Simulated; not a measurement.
# Band structure of PbTe

PbTe in the cubic space group Fm3̄m; a = 6.380 Å. The plot shows bands taken from a PBE calculation by the program (a plane-wave cutoff of 1800 eV and 10 × 10 × 10 k-points). Dots are the computed points. Zero is the top of the valence band.

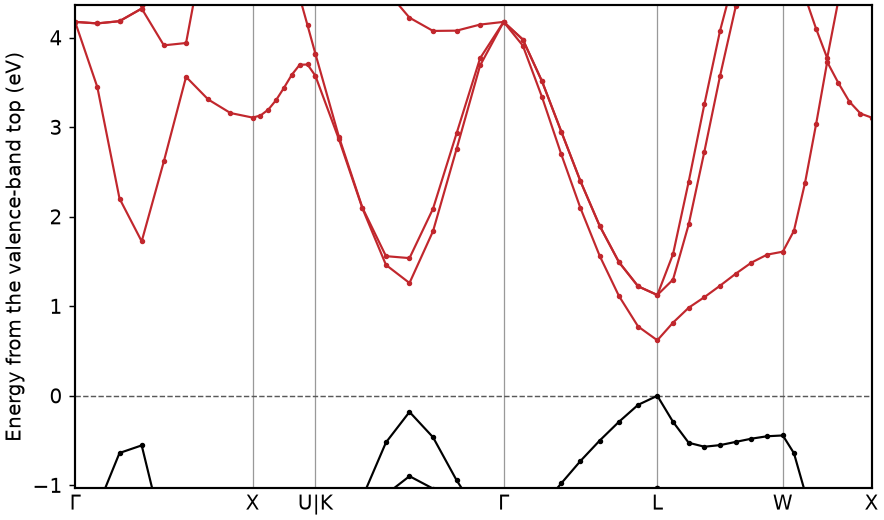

Both band edges lie at L on this path. The gap is 0.62 eV and direct on this path, to within 0.01 eV. No spin–orbit coupling is included, which for Pb and Te changes the bands noticeably.

Wall times of the underlying runs (PBE, TePb, 2 atoms, k-mesh 10×10×10, cutoff 1800 eV), all on 2 threads of AMD EPYC 9R45 (Zen 5), shared host:

| run | dense mesh | wall time |
| --- | --- | --- |
| SCF | – | 4.1 s |
| SCF, dense-mesh levels and bands, from a saved state | 18×18×18 | 12 s |
